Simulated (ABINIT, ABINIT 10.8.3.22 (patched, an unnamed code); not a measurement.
# NaF (Villiaumite): changed settings of a GW run in ABINIT

Aim: change inputs of a GW run on NaF (Villiaumite) and see what moves.

Main program and level: ABINIT 10.8.3.22 (patched build); PBEsol and many-body steps on it, plane waves.

**1. The structure**

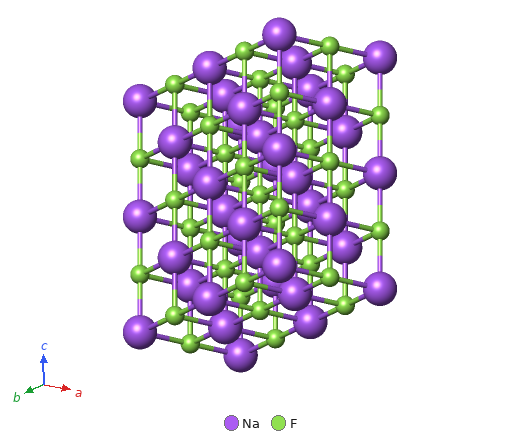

The cell as given, from a free direction (sodium purple, fluorine green). 1×2×2 cells are drawn. This picture shows the conventional cell, with its axes. Some periodic images of atoms are drawn too.

The cell and positions come from the Crystallography Open Database and are kept as given unless a step says otherwise.

**2. Screening, 4×4×4 mesh, 38 bands, screening to 141.5 eV**

This step: ABINIT 10.8.3.22 (patched build); RPA screening on PBEsol, plane waves, norm-conserving pseudopotentials.

The RPA dielectric matrix is built and inverted for each q.

Contents of run.abi:

```
acell 3*1.0 Angstrom
rprim 
  -0.000000000000 2.320000000000 2.320000000000
  2.320000000000 -0.000000000000 2.320000000000
  2.320000000000 2.320000000000 -0.000000000000
ntypat 2
znucl 11 9
natom 2
typat 1 2
xred 
  0.000000000000 0.000000000000 0.000000000000
  0.500000000000 0.500000000000 0.500000000000
pp_dirpath "pseudos"
pseudos "Na.upf, F.upf"
ecut 38
ngkpt 4 4 4
nshiftk 1
shiftk 0 0 0
kptopt 1
chksymbreak 0
istwfk *1
occopt 1
irdwfk 1
optdriver 3
nband 38
ecuteps 5.2
inclvkb 2
awtr 1
symchi 1
indata_prefix "in"
outdata_prefix "out"
tmpdata_prefix "tmp"
```

The run is started by

```bash
$ abinit run.abi > log
```

The log of the run:

```text
.Version 10.8.3.22 of ABINIT. v10.8.2 released Aug 2026.

 Symmetries : space group Fm -3 m (#225); Bravais cF (face-center cubic)
[... echo of the input left out ...]
== DATASET  1 ==================================================================
-   mpi_nproc: 1, omp_nthreads: -1 (-1 if OMP is not activated)

--- !DatasetInfo
iteration_state: {dtset: 1, }
dimensions: {natom: 2, nkpt: 8, mband: 38, nsppol: 1, nspinor: 1, nspden: 1, mpw: 1917, }
cutoff_energies: {ecut:  38.0, pawecutdg:  -1.0, }
electrons: {nelect:   1.60000000E+01, charge:   0.00000000E+00, occopt:   1.00000000E+00, tsmear:   1.00000000E-02, }

 SCREENING: Calculation of the susceptibility and dielectric matrices

 Based on a program developped by R.W. Godby, V. Olevano, G. Onida, and L. Reining.
 Incorporated in ABINIT by V. Olevano, G.-M. Rignanese, and M. Torrent.
.Using double precision arithmetic ; gwpc =  8

[... cell and pseudopotentials left out ...]
--------------------------------------------------------------------------------

 ==== K-mesh for the wavefunctions ====
 Number of points in the irreducible wedge :     8
[... list of points left out ...]
 Together with 48 symmetry operations and time-reversal symmetry
 yields    64 points in the full Brillouin Zone.

 ==== Q-mesh for the screening function ====
 Number of points in the irreducible wedge :     8
[... list of points left out ...]
 Together with 48 symmetry operations and time-reversal symmetry
 yields    64 points in the full Brillouin Zone.

 setmesh: FFT mesh size selected  =    24x   24x   24
          total number of points  =        13824

 vcoul_init : cutoff-mode = AUXILIARY_FUNCTION
 q-points for optical limit:   1
     1)      0.000010    0.000020    0.000030

- screening: taking advantage of time-reversal symmetry
- Maximum band index for partially occupied states nbvw = 8
- Remaining bands to be divided among processors   nbcw = 30
- Number of bands treated by each node ~30

 Number of electrons calculated from density =   16.0000; Expected =   16.0000
 average of density, n =  0.094936
 r_s =    1.3599
 omega_plasma =   29.7215 [eV]

 calculating chi0 at frequencies [eV] :
  1    0.000000E+00    0.000000E+00
  2    0.000000E+00    2.972147E+01

--------------------------------------------------------------------------------
  q-point number  1        q = ( 0.000000, 0.000000, 0.000000) [r.l.u.]
--------------------------------------------------------------------------------
[... chi0 elements left out ...]
 For q-point:  0.000010 0.000020 0.000030
  dielectric constant =   1.8165
  dielectric constant without local fields =   1.9044

  Average fulfillment of the sum rule on Im[epsilon] for q-point    1 :     34.06  [%]
[... wings left out ...]
  q-point number  2        q = ( 0.250000, 0.000000, 0.000000) [r.l.u.]
--------------------------------------------------------------------------------
[... chi0 elements left out ...]
  Average fulfillment of the sum rule on Im[epsilon] for q-point    2 :     50.71  [%]

 [... 6 further q-points ...]
```

Elapsed: 8.5 s, on 1 MPI rank of Arm Neoverse V2, shared host; peak memory 0.14 GiB.

This step gave:

```yaml
eps_infinity_with_local_fields_on_this_mesh_along_the_program_s_q_direction: 1.817
the_same_without_local_fields: 1.904
plasma_frequency: 29.72 eV
plane_waves_in_the_screening_matrix: 113
```

Local fields lower ε∞ by 5 %. On a Γ-centred mesh this coarse the value itself is usually too large, while a short band sum pulls it down.

**3. Base**

The self-energy is evaluated for the states that the input lists, and the levels follow from it, in one-shot runs by the linearised quasiparticle equation.

This step: G0W0 on PBEsol, plane waves, norm-conserving pseudopotentials.

Edit run.abi of step 2 so:

```diff
@@ -23,8 +23,15 @@
 irdwfk 1
-optdriver 3
+optdriver 4
 nband 38
+gwcalctyp 0
+ecutsigx 38
+symsigma 1
+nkptgw 1
+kptgw 
+  0.0000000000 0.0000000000 0.0000000000
+bdgw 
+  6 12
 ecuteps 5.2
-inclvkb 2
-awtr 1
-symchi 1
+irdscr 1
+ppmodel 1
 indata_prefix "in"
```

The run is started by

```bash
$ abinit run.abi > log
```

The log of the run:

```text
.Version 10.8.3.22 of ABINIT. v10.8.2 released Aug 2026.

 Symmetries : space group Fm -3 m (#225); Bravais cF (face-center cubic)
[... echo of the input left out ...]
== DATASET  1 ==================================================================
-   mpi_nproc: 1, omp_nthreads: -1 (-1 if OMP is not activated)

--- !DatasetInfo
iteration_state: {dtset: 1, }
dimensions: {natom: 2, nkpt: 8, mband: 38, nsppol: 1, nspinor: 1, nspden: 1, mpw: 1917, }
cutoff_energies: {ecut:  38.0, pawecutdg:  -1.0, }
electrons: {nelect:   1.60000000E+01, charge:   0.00000000E+00, occopt:   1.00000000E+00, tsmear:   1.00000000E-02, }

 SIGMA: Calculation of the GW corrections

 Based on a program developped by R.W. Godby, V. Olevano, G. Onida, and L. Reining.
 Incorporated in ABINIT by V. Olevano, G.-M. Rignanese, and M. Torrent.
.Using double precision arithmetic ; gwpc =  8

[... cell and pseudopotentials left out ...]
--------------------------------------------------------------------------------

 ==== K-mesh for the wavefunctions ====
 Number of points in the irreducible wedge :     8
[... list of points left out ...]
 Together with 48 symmetry operations and time-reversal symmetry
 yields    64 points in the full Brillouin Zone.

 ==== Q-mesh for screening function ====
 Number of points in the irreducible wedge :     8
[... list of points left out ...]
 Together with 48 symmetry operations and time-reversal symmetry
 yields    64 points in the full Brillouin Zone.

 vcoul_init : cutoff-mode = AUXILIARY_FUNCTION
 q-points for optical limit:   1
     1)      0.000010    0.000020    0.000030
 setmesh: FFT mesh size selected  =    36x   36x   36
          total number of points  =        46656

 Number of electrons calculated from density =   16.0000; Expected =   16.0000
 average of density, n =  0.094936
 r_s =    1.3599
 omega_plasma =   29.7215 [eV]

 === KS Band Gaps ===
  >>>> For spin  1
   Minimum direct gap =   6.1803 [eV], located at k-point      :   0.0000  0.0000  0.0000
   Fundamental gap    =   6.1803 [eV], Top of valence bands at :   0.0000  0.0000  0.0000
                                       Bottom of conduction at :   0.0000  0.0000  0.0000
 SIGMA fundamental parameters:
 PLASMON POLE MODEL  1
 number of plane-waves for SigmaX                 1917
 number of plane-waves for SigmaC and W            113
 number of plane-waves for wavefunctions          1917
 number of bands                                    38
 number of independent spin polarizations            1
 number of spinorial components                      1
 number of k-points in IBZ                           8
 number of q-points in IBZ                           8
 number of symmetry operations                      48
 number of k-points in BZ                           64
 number of q-points in BZ                           64
 number of frequencies for dSigma/dE                 9
 frequency step for dSigma/dE [eV]                0.25
 number of omega for Sigma on real axis              0
 max omega for Sigma on real axis  [eV]           0.00
 zcut for avoiding poles [eV]                     0.10

 EPSILON^-1 parameters (SCR file):
 dimension of the eps^-1 matrix on file            113
 dimension of the eps^-1 matrix used               113
 number of plane-waves for wavefunctions          1917
 number of bands                                    38
 number of q-points in IBZ                           8
 number of frequencies                               2
 number of real frequencies                          1
 number of imag frequencies                          1

 matrix elements of self-energy operator (all in [eV])

 Perturbative Calculation

--- !SelfEnergy_ee
iteration_state: {dtset: 1, }
kpoint     : [   0.000,    0.000,    0.000, ]
spin       : 1
KS_gap     :    6.180
QP_gap     :   10.453
Delta_QP_KS:    4.273
data: !SigmaeeData |
     Band     E0 <VxcDFT>   SigX SigC(E0)      Z dSigC/dE  Sig(E)    E-E0       E
        6  -1.485 -22.214 -30.058   4.736   0.822  -0.216 -24.769  -2.555  -4.039
        7  -1.485 -22.214 -30.058   4.736   0.822  -0.216 -24.769  -2.555  -4.039
        8  -1.485 -22.214 -30.058   4.736   0.822  -0.216 -24.769  -2.555  -4.039
        9   4.696  -9.609  -5.258  -2.450   0.904  -0.106  -7.890   1.718   6.414
       10  17.416  -7.362  -2.141  -2.922   0.905  -0.104  -5.280   2.082  19.498
       11  17.416  -7.362  -2.141  -2.922   0.905  -0.104  -5.280   2.082  19.498
       12  17.416  -7.362  -2.141  -2.922   0.905  -0.104  -5.280   2.082  19.498

== END DATASET(S) ==============================================================
================================================================================

 -outvars: echo values of variables after computation  --------
           etotal      0.0000000000E+00
            nband          38
             nkpt           8
          spgroup         225
 [... the other variables as echoed above ...]

 Calculation completed.
```

It took 2.9 s on 1 MPI rank; peak memory 0.14 GiB.

This step gave:

| Property | Result |
| --- | --- |
| G0W0 gap on the points computed | 10.45 eV |
| starting gap on the mesh | 6.181 eV |
| k of the valence top | 0, 0, 0 |
| k of the conduction bottom | 0, 0, 0 |
| Z at the valence top | 0.822 |
| Z at the conduction bottom | 0.904 |
| least direct G0W0 gap on the computed points | 10.45 eV |

The gap on the mesh goes from 6.18 eV to 10.45 eV, a correction of +4.27 eV.

**4. No symmetry in the self-energy**

Edit run.abi of step 3 so:

```diff
@@ -27,3 +27,3 @@
 ecutsigx 38
-symsigma 1
+symsigma 0
 nkptgw 1
```

The run is started by

```bash
$ abinit run.abi > log
```

The log of the run:

```text
.Version 10.8.3.22 of ABINIT. v10.8.2 released Aug 2026.

 Symmetries : space group Fm -3 m (#225); Bravais cF (face-center cubic)
[... echo of the input left out ...]
== DATASET  1 ==================================================================
-   mpi_nproc: 1, omp_nthreads: -1 (-1 if OMP is not activated)

--- !DatasetInfo
iteration_state: {dtset: 1, }
dimensions: {natom: 2, nkpt: 8, mband: 38, nsppol: 1, nspinor: 1, nspden: 1, mpw: 1917, }
cutoff_energies: {ecut:  38.0, pawecutdg:  -1.0, }
electrons: {nelect:   1.60000000E+01, charge:   0.00000000E+00, occopt:   1.00000000E+00, tsmear:   1.00000000E-02, }

 SIGMA: Calculation of the GW corrections

 Based on a program developped by R.W. Godby, V. Olevano, G. Onida, and L. Reining.
 Incorporated in ABINIT by V. Olevano, G.-M. Rignanese, and M. Torrent.
.Using double precision arithmetic ; gwpc =  8

[... cell and pseudopotentials left out ...]
--------------------------------------------------------------------------------

 ==== K-mesh for the wavefunctions ====
 Number of points in the irreducible wedge :     8
[... list of points left out ...]
 Together with 48 symmetry operations and time-reversal symmetry
 yields    64 points in the full Brillouin Zone.

 ==== Q-mesh for screening function ====
 Number of points in the irreducible wedge :     8
[... list of points left out ...]
 Together with 48 symmetry operations and time-reversal symmetry
 yields    64 points in the full Brillouin Zone.

 vcoul_init : cutoff-mode = AUXILIARY_FUNCTION
 q-points for optical limit:   1
     1)      0.000010    0.000020    0.000030
 setmesh: FFT mesh size selected  =    36x   36x   36
          total number of points  =        46656

 Number of electrons calculated from density =   16.0000; Expected =   16.0000
[...]
number of q-points in BZ                           64
 number of frequencies for dSigma/dE                 9
 frequency step for dSigma/dE [eV]                0.25
 number of omega for Sigma on real axis              0
 max omega for Sigma on real axis  [eV]           0.00
 zcut for avoiding poles [eV]                     0.10

 EPSILON^-1 parameters (SCR file):
 dimension of the eps^-1 matrix on file            113
 dimension of the eps^-1 matrix used               113
 number of plane-waves for wavefunctions          1917
 number of bands                                    38
 number of q-points in IBZ                           8
 number of frequencies                               2
 number of real frequencies                          1
 number of imag frequencies                          1

 matrix elements of self-energy operator (all in [eV])

 Perturbative Calculation

--- !SelfEnergy_ee
iteration_state: {dtset: 1, }
kpoint     : [   0.000,    0.000,    0.000, ]
spin       : 1
KS_gap     :    6.180
QP_gap     :   10.453
Delta_QP_KS:    4.273
data: !SigmaeeData |
     Band     E0 <VxcDFT>   SigX SigC(E0)      Z dSigC/dE  Sig(E)    E-E0       E
        6  -1.485 -22.214 -30.058   4.735   0.822  -0.216 -24.769  -2.555  -4.040
        7  -1.485 -22.214 -30.057   4.736   0.822  -0.217 -24.768  -2.554  -4.039
        8  -1.485 -22.214 -30.058   4.736   0.822  -0.216 -24.769  -2.555  -4.039
        9   4.696  -9.609  -5.258  -2.450   0.904  -0.106  -7.890   1.718   6.414
       10  17.416  -7.362  -2.141  -2.922   0.905  -0.105  -5.282   2.080  19.496
       11  17.416  -7.362  -2.141  -2.923   0.905  -0.104  -5.281   2.080  19.496
       12  17.416  -7.362  -2.141  -2.920   0.906  -0.104  -5.277   2.085  19.501

== END DATASET(S) ==============================================================
================================================================================

 -outvars: echo values of variables after computation  --------
           etotal      0.0000000000E+00
            nband          38
             nkpt           8
          spgroup         225
 [... the other variables as echoed above ...]

 Calculation completed.
```

Wall time 13 s (1 MPI rank); peak memory 0.15 GiB.

Numbers from this step:

| Property | Result |
| --- | --- |
| G0W0 gap on the points computed | 10.45 eV |
| starting gap on the mesh | 6.181 eV |
| k of the valence top | 0, 0, 0 |
| k of the conduction bottom | 0, 0, 0 |
| Z at the valence top | 0.822 |
| Z at the conduction bottom | 0.904 |
| least direct G0W0 gap on the computed points | 10.45 eV |

Against G0W0 in ABINIT (4×4×4 mesh, 38 bands, screening to 141.5 eV, Godby-Needs plasmon pole), the gap moves by +0.000 eV.

**5. Contour deformation on a plasmon-pole file**

Edit run.abi of step 4 so:

```diff
@@ -25,5 +25,5 @@
 nband 38
-gwcalctyp 0
+gwcalctyp 2
 ecutsigx 38
-symsigma 0
+symsigma 1
 nkptgw 1
@@ -35,3 +35,2 @@
 irdscr 1
-ppmodel 1
 indata_prefix "in"
```

The run is started by

```bash
$ abinit run.abi > log
```

The log of the run:

```text
.Version 10.8.3.22 of ABINIT. v10.8.2 released Aug 2026.

 Symmetries : space group Fm -3 m (#225); Bravais cF (face-center cubic)
================================================================================
 Values of the parameters that define the memory need of the present run
     intxc =       0    ionmov =       0      iscf =       7    lmnmax =       5
     lnmax =       5     mgfft =      36  mpssoang =       3    mqgrid =    3001
     natom =       2  nloc_mem =       1    nspden =       1   nspinor =       1
    nsppol =       1      nsym =      48    n1xccc =    2501    ntypat =       2
    occopt =       1   xclevel =       2
-    mband =          38        mffmem =           1         mkmem =           8
       mpw =        1917          nfft =       46656          nkpt =           8
================================================================================
  Rough estimation (10% accuracy) of disk space for files :
================================================================================

--------------------------------------------------------------------------------
------------- Echo of variables that govern the present computation ------------
--------------------------------------------------------------------------------
 -outvars: echo values of preprocessed input variables --------
            acell      1.8897261259E+00  1.8897261259E+00  1.8897261259E+00 Bohr

             bdgw           6      12
      chksymbreak           0
             ecut      3.80000000E+01 Hartree
          ecuteps      5.20000000E+00 Hartree
         ecutsigx      3.80000000E+01 Hartree
          ecutwfn      3.80000000E+01 Hartree
-          fftalg         112
        gwcalctyp           2
           irdscr           1
           irdwfk           1

[...]
1)      0.000010    0.000020    0.000030
 setmesh: FFT mesh size selected  =    36x   36x   36
          total number of points  =        46656

 Number of electrons calculated from density =   16.0000; Expected =   16.0000
 average of density, n =  0.094936
 r_s =    1.3599
 omega_plasma =   29.7215 [eV]

 === KS Band Gaps ===
  >>>> For spin  1
   Minimum direct gap =   6.1803 [eV], located at k-point      :   0.0000  0.0000  0.0000
   Fundamental gap    =   6.1803 [eV], Top of valence bands at :   0.0000  0.0000  0.0000
                                       Bottom of conduction at :   0.0000  0.0000  0.0000
 SIGMA fundamental parameters:
 CONTOUR DEFORMATION
 number of plane-waves for SigmaX                 1917
 number of plane-waves for SigmaC and W            113
 number of plane-waves for wavefunctions          1917
 number of bands                                    38
 number of independent spin polarizations            1
 number of spinorial components                      1
 number of k-points in IBZ                           8
 number of q-points in IBZ                           8
 number of symmetry operations                      48
 number of k-points in BZ                           64
 number of q-points in BZ                           64
 number of frequencies for dSigma/dE                 9
 frequency step for dSigma/dE [eV]                0.25
 number of omega for Sigma on real axis              0
 max omega for Sigma on real axis  [eV]           0.00
 zcut for avoiding poles [eV]                     0.10

 EPSILON^-1 parameters (SCR file):
 dimension of the eps^-1 matrix on file            113
 dimension of the eps^-1 matrix used               113
 number of plane-waves for wavefunctions          1917
 number of bands                                    38
 number of q-points in IBZ                           8
 number of frequencies                               2
 number of real frequencies                          1
 number of imag frequencies                          1

 matrix elements of self-energy operator (all in [eV])

 Perturbative Calculation

--- !ERROR
message: |
    Fatal error

--- from the log ---
Fatal error
```

Wall time 1.6 s (1 MPI rank); peak memory 0.14 GiB.

The run stopped with an error after 1.6 s.

The fault put into this input: contour deformation on a plasmon-pole file.

**6. Side by side**

Times are wall times on 1 MPI rank of Arm Neoverse V2, shared host, good to a factor of about two. A run's time includes the screening step that it read.

```
                           run   mesh  bands  screening cutoff (eV)  DFT gap (eV)  gap on the mesh (eV)  direct (eV)  ε∞ used  time
                          base  4×4×4     38                  141.5         6.181                10.453       10.453     1.82  11 s
no symmetry in the self-energy  4×4×4     38                  141.5         6.181                10.453       10.453     1.82  21 s
```

**7. Summary of results**

```json
{
 "base": "10.453 eV",
 "no symmetry in the self-energy": "10.453 eV",
 "known limits": "not at the basis limit; coarse k mesh"
}
```

What this shows: No symmetry in the self-energy: no change against base (keys changed: symsigma). Bands and cutoff are finite, so the gap is not at the basis limit. The miss can reach some tenths of an eV and take either sign; the mesh is an error of its own. In the G0W0 runs levels were corrected at 1 k point alone, so a gap called «on the mesh» is the least over those, and an edge elsewhere would be missed. The 4×4×4 mesh is coarse for this cell, which bears on the long-range parts of exchange and screening.

[Paths, hosts, dates, memory and timing lines, banners, echoed tables and standing remarks are left out of the program output.]

[Logs are printed without paths, hosts, clocks, repeated set-up lines and the standing remarks that a program may print on its own settings, such as how far it seeks lower states.]

[Runs of the session that timed out or met a known fault of the program may be left out.]

[Hosts, paths, dates, database ids (printed as entryN), source tags and the programs' standing remarks are cut or masked in the printed files.]

[G0W0 gaps are taken among the corrected bands and points alone; a level outside them can change the order at an edge.]

[Where the unnamed code stands beside ABINIT at settings called matched, ABINIT's density can come from a denser mesh and the files from another edition; pairs whose starting gaps differed by over 0.03 eV were left out, so agreement reads better than it is.]
